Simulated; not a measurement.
Band-structure calculation, with input and output: LaNi2P2

LaNi2P2 (5 atoms in the cell), computed with DFT r2SCAN, scalar-relativistic, plane waves, PAW, no spin polarisation.

The structure derives from an entry of the Crystallography Open Database. Figures and captions count atoms from 1; the log counts them from 0 in places.

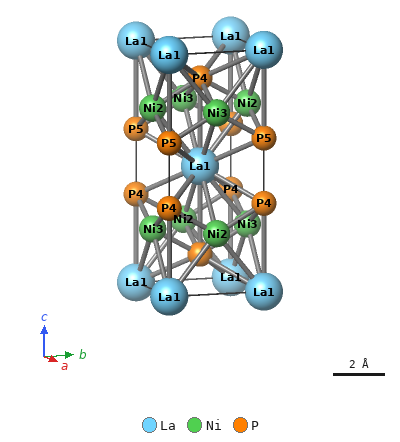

The structure (ball-and-stick view of the cell 2 times as large as that of the calculation, set on its symmetry axes, seen slightly off an axis; atoms are numbered from 1 in the order of the input).

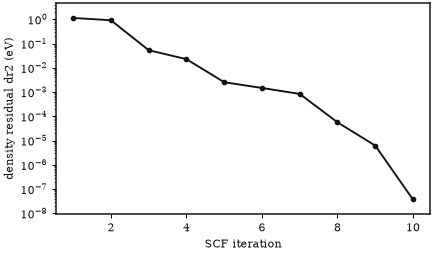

Convergence of the self-consistent field: density residual dr2 against the SCF iteration. The residual falls at every step.

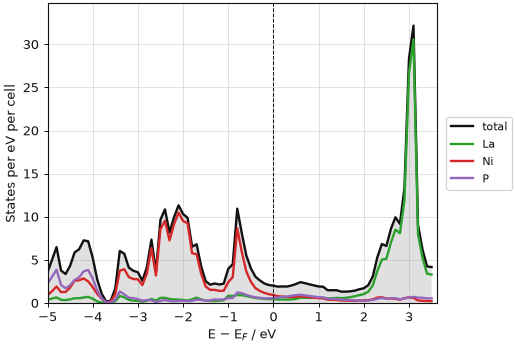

Density of states (projected on Löwdin-orthogonalised atomic shells), with energies from the Fermi level. There are states at the Fermi level: a metal at this level of theory.

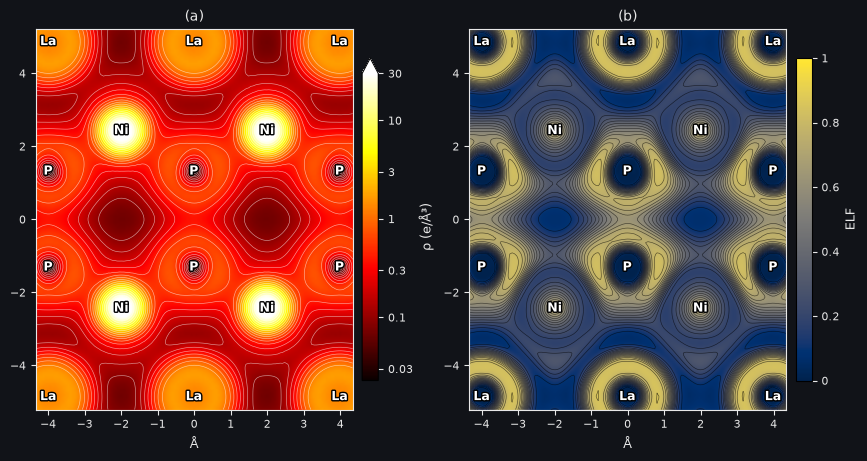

(a) valence charge density (pseudo); (b) electron localisation function on the (100) plane of the conventional cell. Ni–P (2.29 Å): the density is about 0.53 e/Å³ at the midpoint; the ELF is about 0.45 at the midpoint. La–Ni (3.14 Å): ρ at the midpoint is about 0.16 e/Å³; the ELF is about 0.10 at the midpoint (no localised pair between them). La–P (3.55 Å): ρ at the midpoint is about 0.11 e/Å³; the ELF is about 0.10 at the midpoint (a polar contact without a shared pair, in a metal). Away from the nuclei the density in this plane falls to 0.07 e/Å³ at its lowest. The strong features right at La and Ni lie inside the PAW spheres (semicore, d or f shells) and say nothing about bonding. In a PAW calculation such maps are meaningful between the atoms, not at the nuclei.

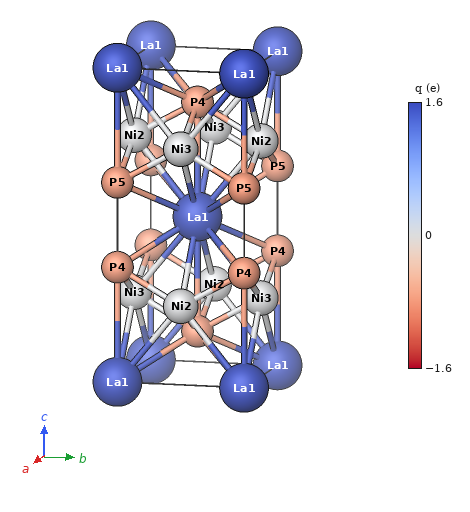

Bader charges, as the colour of each atom (ball-and-stick view of the cell 2 times as large as that of the calculation, set on its symmetry axes, seen slightly off an axis; atoms are numbered from 1 in the order of the input). By element: La +1.54, Ni +0.02 and P −0.79 e.

The input that produced these results follows, with the program's output.

Input file
```yaml
crystal:
  lattice:
    - [-1.9946901119, 1.9946901119, 4.8612929331]
    - [1.9946901119, -1.9946901119, 4.8612929331]
    - [1.9946901119, 1.9946901119, -4.8612929331]
  atoms:
    - { symbol: La, position: [0.0, 0.0, 0.0] }
    - { symbol: Ni, position: [0.75, 0.25, 0.5] }
    - { symbol: Ni, position: [0.25, 0.75, 0.5] }
    - { symbol: P, position: [0.3648499407, 0.3648499407, 0.0] }
    - { symbol: P, position: [0.6351500593, 0.6351500593, 0.0] }
basis:
  ecutwfc: 500
kpoints:
  mp_grid: { grid: [12, 12, 12] }
  band_path:
    path:
      - [[0.0, 0.0, 0.0], [0.0, 0.0, 0.5], [0.25, 0.25, 0.25], [0.0, 0.5, 0.0], [0.0, 0.0, 0.0], [0.5, 0.5, -0.5], [0.29209081, 0.70790919, -0.29209081]]
      - [[-0.29209081, 0.29209081, 0.29209081], [0.0, 0.0, 0.0]]
      - [[0.0, 0.0, 0.5], [-0.08418162, 0.08418162, 0.5]]
      - [[0.5, 0.5, -0.08418162], [0.5, 0.5, -0.5]]
    npoints: 14
hamiltonian:
  xc: r2scan
scf:
  occupations: { method: gaussian, width: 0.1 }
  n_extra_bands: 12
output:
  forces: true
  stress: true
  eigenvalues: true
  populations: true
  dos: { projected: true, de: 0.02, nscf_kmesh: { grid: [18, 18, 18] } }
  bader: true
  write_density: true
  write_potential: true
  elf: true
  volumetric_format: npy
```

Launch command:
```bash
dft run input.yaml --threads 2 --pin off --max-ram 5120MiB --backend cpu --events-out ev --progress --plain --runs-dir out
```

The program's output
```
La: projections on atomic orbitals take those of the free atom [Kr 4d10] 4f0 5s2 5p6 5d1 6s2, of charge +0.00 (hamiltonian.pseudopotentials.projection_atoms); the dataset's partial waves leave at most 1.9e-5 of an orbital's norm unspanned inside its sphere
scf.n_extra_bands = 12 over 29 filled bands (N_el = 57.0): the run solves 41 bands
Engine: dft, x86_64-unknown-linux-gnu
Pseudopotentials: kind: paw
Pseudopotential: La, paw, valence charge 11, recommended cutoff 500 eV (meta_gga), La.paw
Pseudopotential: Ni, paw, valence charge 18, recommended cutoff 500 eV (meta_gga), Ni.paw
Pseudopotential: P, paw, valence charge 5, recommended cutoff 500 eV (meta_gga), P.paw
Functional definition: r2SCAN
  parameter k0 = 0.174
  parameter k1 = 0.065
  parameter a1 = 4.9479
  exchange = r2scan_x(k0 = k0, k1 = k1, a1 = a1)
  correlation = r2scan_c
Crystal: 5 atoms, lattice volume = 77.368 Å³
Basis set: ecut = 500 eV, 1953 PW (Γ), exchange–correlation on 180×180×180 points (64 copies of the dense FFT grid, shifted against one another)
Bands: 41, of which v1, the nominal top of the filled ones, is band 29 counted from 1 (28 counted from 0)
Symmetry: 16 space group operations
Space group: I4/mmm (ITA 139), of the structure as read, at distance tolerance 4.3e-5 Å
k-points: 163 of 1728
Non-local potential: La, projectors of the file, l = 0: 3, l = 1: 2, l = 2: 2, l = 3: 3
Non-local potential: Ni, projectors of the file, l = 0: 3, l = 1: 2, l = 2: 3, l = 3: 1
Non-local potential: P, projectors of the file, l = 0: 2, l = 1: 2, l = 2: 2
PAW form: soft (Blöchl's): semilocal exchange-correlation on the pseudo side does not see the compensation charge
PAW frozen core: La, regenerated for the run's functional (the file was generated under x = pbe(κ = 0.804, μ = 0.2195149727645171), c = pbe(β = 0.06672455060314922))
PAW frozen core: Ni, regenerated for the run's functional (the file was generated under x = pbe(κ = 0.804, μ = 0.2195149727645171), c = pbe(β = 0.06672455060314922))
PAW frozen core: P, regenerated for the run's functional (the file was generated under x = pbe(κ = 0.804, μ = 0.2195149727645171), c = pbe(β = 0.06672455060314922))
PAW one-centre angular grid: La, 974 points (default); XC on 160 Gauss nodes
PAW one-centre angular grid: Ni, 590 points (default); XC on 160 Gauss nodes
PAW one-centre angular grid: P, 302 points (default); XC on 160 Gauss nodes
Initial density: superposition of atomic densities (neutral atoms: chi_scale 0, normalization atom), corrected by the library's trained network
Initial wavefunctions: pseudopotential atomic-orbital guess
Functional: x = r2scan, c = r2scan; τ floored in thin density (d = 2e-4 eV/Å³)
SCF iter   1: F=—  HF=-19478.752712 eV  |F-HF|=—  |Δ(HF+E_count)|=         —  Δρ=3.85e-2  dr2=1.14e0  dr2_τ=1.25e-1  ethr=1.77e-3  ⟨swp⟩=6.2  Hψ=28223  notcnv=0  defer=41
preconditioner: auto → Kerker (q_TF=auto, 2.593 Å⁻¹)  [metal: Δε(μ)=0.028 eV  Ē_g=9.441 eV  σ=0.100 eV  W_gap=0.16  n_scr=32 (ndim 8)  ℏωp=26.4 eV  f_vac=0.000  D(μ)=1.51/eV (n_scr^D=10)]
SCF iter   2: F=—  HF=-19478.998122 eV  |F-HF|=—  |Δ(HF+E_count)|=   2.45e-1  Δρ=4.44e-2  dr2=9.16e-1  dr2_τ=8.76e-3  ethr=1.77e-3  ⟨swp⟩=2.9  Hψ=12112  notcnv=0  defer=773
SCF iter   3: F=—  HF=-19478.877897 eV  |F-HF|=—  |Δ(HF+E_count)|=   1.20e-1  Δρ=5.59e-3  dr2=5.33e-2  dr2_τ=2.54e-4  ethr=1.61e-3  ⟨swp⟩=2.2  Hψ=8903  notcnv=0  defer=773
SCF iter   4: F=—  HF=-19478.866945 eV  |F-HF|=—  |Δ(HF+E_count)|=   1.10e-2  Δρ=7.14e-3  dr2=2.28e-2  dr2_τ=2.16e-4  ethr=9.36e-5  ⟨swp⟩=3.0  Hψ=12370  notcnv=0  defer=744
SCF iter   5: F=—  HF=-19478.866668 eV  |F-HF|=—  |Δ(HF+E_count)|=   2.77e-4  Δρ=2.10e-3  dr2=2.55e-3  dr2_τ=4.94e-5  ethr=4.00e-5  ⟨swp⟩=2.4  Hψ=8693  notcnv=0  defer=744
SCF iter   6: F=—  HF=-19478.866658 eV  |F-HF|=—  |Δ(HF+E_count)|=   1.05e-5  Δρ=1.39e-3  dr2=1.48e-3  dr2_τ=3.81e-6  ethr=4.47e-6  ⟨swp⟩=2.0  Hψ=8181  notcnv=0  defer=744
SCF iter   7: F=—  HF=-19478.866612 eV  |F-HF|=—  |Δ(HF+E_count)|=   4.58e-5  Δρ=1.11e-3  dr2=8.40e-4  dr2_τ=3.32e-6  ethr=2.60e-6  ⟨swp⟩=1.0  Hψ=5939  notcnv=0  defer=744
SCF iter   8: F=—  HF=-19478.866543 eV  |F-HF|=—  |Δ(HF+E_count)|=   6.94e-5  Δρ=2.85e-4  dr2=5.71e-5  dr2_τ=2.85e-7  ethr=1.47e-6  ⟨swp⟩=1.7  Hψ=6135  notcnv=0  defer=744
SCF iter   9: F=—  HF=-19478.866575 eV  |F-HF|=—  |Δ(HF+E_count)|=   3.19e-5  Δρ=9.73e-5  dr2=6.23e-6  dr2_τ=3.39e-8  ethr=1.00e-7  ⟨swp⟩=2.0  Hψ=7116  notcnv=0  defer=744
SCF iter  10: F=-19478.866574 eV  HF=-19478.866574 eV  |F-HF|=1.76e-8  |Δ(HF+E_count)|=   3.71e-7  Δρ=7.42e-6  dr2=3.74e-8  dr2_τ=5.46e-10  ethr=1.75e-10  ⟨swp⟩=14.5  Hψ=56153  notcnv=0
SCF 1 converged in 10 iterations: F = -19478.866574 eV  dr2 = 3.74e-8
  greatest PAW one-centre occupation: 1.001 electrons in one spin orbital (limit 2), on the Ni atom at site 2 (counted from 0), in its partial waves of l = 1
NSCF: frozen V_eff on 130 k-points
NSCF: frozen V_eff on 480 k-points
SCF converged after 10 iterations
Free energy (F): -19478.866574 eV
Harris-Foulkes:  -19478.866574 eV  (|F-HF|=1.76e-8)
Internal energy: -19478.858007 eV  (E = F + TS)
E sigma→0 (E₀):  -19478.862291 eV
Entropy (-TS):   -0.008567 eV (-1.713 meV/atom)
Fermi energy:    14.833984 eV
--- Per-component energies (eV) ---
  E_band       = -675.273614
  E_kinetic    = 909.150553
  E_local      = -10083.365123  (includes V_loc(G=0)·N_el)
  E_nonlocal   = 1447.450510
  E_hartree    = 4382.823943
  E_xc         = -411.096481
  E_vxc        = -531.232464  (∫ρ·V_xc dr)
  E_paw        = -9885.581729  (= ΣΔE_a)
  E_vpaw       = -1214.579137  (= ΣTr[D̂ρ^β])
  E_aug_tail   = 0.000433  (compensation charges beyond the density's cutoff)
  E_vtau       = 31.675171  (kinetic-family band-sum trace: ∫τ·v_τ [+ j·A + Jᵃ·Aᵃ] dr)
  E_ewald      = -5837.526802
  E_core_change = -0.713309  (= ΣΔE_core)
  E_smearing   = -0.008567  (= −TS)
  E_closure    = 0.000000  (closes the sum)
  Σ components = -19478.866574   (vs F -19478.866574, Δ=0.00e0)
--- Forces (eV/Å), atoms counted from 1 ---
  atom   1  La     0.00000000     0.00000000    -0.00000000
  atom   2  Ni     0.00000000     0.00000000     0.00000000
  atom   3  Ni     0.00000000     0.00000000     0.00000000
  atom   4  P      0.00000000     0.00000000    -0.00350377
  atom   5  P      0.00000000    -0.00000000     0.00350377
  max |Σ_I F_I| component: 2.43e-17 eV/Å
--- Stress (GPa, compression-positive) ---
       -0.017471       0.000000       0.000000
        0.000000      -0.017471       0.000000
        0.000000       0.000000      -0.016743
  P = ⅓ Tr σ = -0.0172 GPa (-0.172 kbar)
--- Band table (eV; the first three rows and the last of 163) ---
  k-point 0: bands = ["-92.1506", "-92.1466", "-51.1400", "-51.1344", "-51.0826", "-51.0826", "-51.0544", "-51.0544", "-18.5639", "-2.1371", "-1.8132", "-1.8132", "1.1108", "4.4019", "7.6836", "10.5274", "10.5274", "10.7117", "10.7117", "11.4918", "11.6979", "12.6577", "12.9074", "13.1193", "13.1193", "13.1978", "13.8253", "13.8922", "15.2538", "15.2538", "16.6895", "17.7056", "17.8275", "17.9233", "17.9233", "18.2867", "18.3066", "18.3066", "18.4195", "19.3280", "19.3929"]
  k-point 1: bands = ["-92.1505", "-92.1468", "-51.1398", "-51.1346", "-51.0828", "-51.0806", "-51.0565", "-51.0542", "-18.5581", "-2.1218", "-1.9137", "-1.8469", "1.3054", "4.3415", "7.8040", "10.2546", "10.4136", "10.5506", "10.8016", "11.5739", "11.7783", "12.6447", "12.8843", "13.0657", "13.0870", "13.1159", "13.8711", "13.8964", "14.8709", "15.5667", "16.9470", "17.6912", "17.8447", "17.9011", "17.9069", "18.0241", "18.0988", "18.3484", "18.7402", "19.4741", "19.5250"]
  k-point 2: bands = ["-92.1501", "-92.1472", "-51.1393", "-51.1351", "-51.0834", "-51.0749", "-51.0622", "-51.0537", "-18.5424", "-2.1161", "-2.0826", "-1.9376", "1.7529", "4.2082", "8.0315", "9.7462", "9.7617", "10.6232", "10.9894", "11.7193", "11.9543", "12.6203", "12.7852", "12.9441", "12.9534", "13.0112", "13.8626", "13.9858", "14.3995", "16.3006", "17.4273", "17.4802", "17.7528", "17.8100", "17.8340", "17.9132", "17.9352", "18.5154", "18.7656", "19.3640", "19.4449"]
  k-point 162: bands = ["-92.1506", "-92.1466", "-51.1400", "-51.1344", "-51.0826", "-51.0826", "-51.0544", "-51.0544", "-18.5597", "-2.4461", "-1.8163", "-1.8163", "2.3989", "2.9030", "9.1479", "10.3705", "10.3705", "10.6975", "10.6975", "11.2240", "11.5264", "11.8011", "13.2437", "13.5241", "13.5241", "13.8252", "14.3084", "14.9726", "15.4988", "16.6081", "16.6081", "16.9478", "17.2727", "17.2727", "17.4339", "17.7721", "18.0666", "18.1496", "18.1496", "18.1858", "19.2140"]
--- Löwdin populations: 5 sites ---
  site symbol       q [e]
     0     La     11.0655
     1     Ni     17.4856
     2     Ni     17.4856
     3      P      5.2066
     4      P      5.2066
  spilling = 0.009649 (of n_electrons = 57.000000)
--- Bader charges: 5 sites ---
  site symbol  charge [e]  shift [e]
     0     La      1.5445     0.0000
     1     Ni      0.0160     0.0050
     2     Ni      0.0160     0.0050
     3      P     -0.7882     0.0050
     4      P     -0.7883     0.0050
  estimated error of the sums over rays = 6.2e-4 e
```

File populations.tsv
```
# site	symbol	l	j	q
# orbitals = lowdin
# n_electrons = 57.000000
# spilling = 0.009649
# projection_atom_La: [Kr 4d10] 4f0 5s2 5p6 5d1 6s2
0	La	0_5S	-	1.950448
0	La	0_6S	-	0.465736
0	La	1_5P	-	5.971251
0	La	2_5D	-	2.436697
0	La	3_4F	-	0.241335
1	Ni	0_3S	-	1.990430
1	Ni	0_4S	-	0.549207
1	Ni	1_3P	-	5.995588
1	Ni	2_3D	-	8.950425
2	Ni	0_3S	-	1.990430
2	Ni	0_4S	-	0.549207
2	Ni	1_3P	-	5.995588
2	Ni	2_3D	-	8.950425
3	P	0_3S	-	1.489366
3	P	1_3P	-	3.717252
4	P	0_3S	-	1.489366
4	P	1_3P	-	3.717252
```

Results in brief

| quantity | value |
| --- | --- |
| outcome | converged |
| space group (tolerance 0.01 Å) | I4/mmm (139) |
| electrons treated | 57 |
| free energy | −19478.8666 eV |
| Fermi energy | 14.834 eV |
| gap on the k-point mesh | none (metallic) |
| pressure | −0.02 GPa |
| largest force (length of the vector) | 0.004 eV/Å |
| hardware | 2 threads of Intel Xeon @ 2.50GHz (Skylake/Cascade Lake), 189 GiB of memory available, shared host |
| wall time | 5.1 min (CPU time 9.4 min) |
| peak memory | 1.6 GiB |

The run has no spin polarisation, so a magnetic state may lie lower.
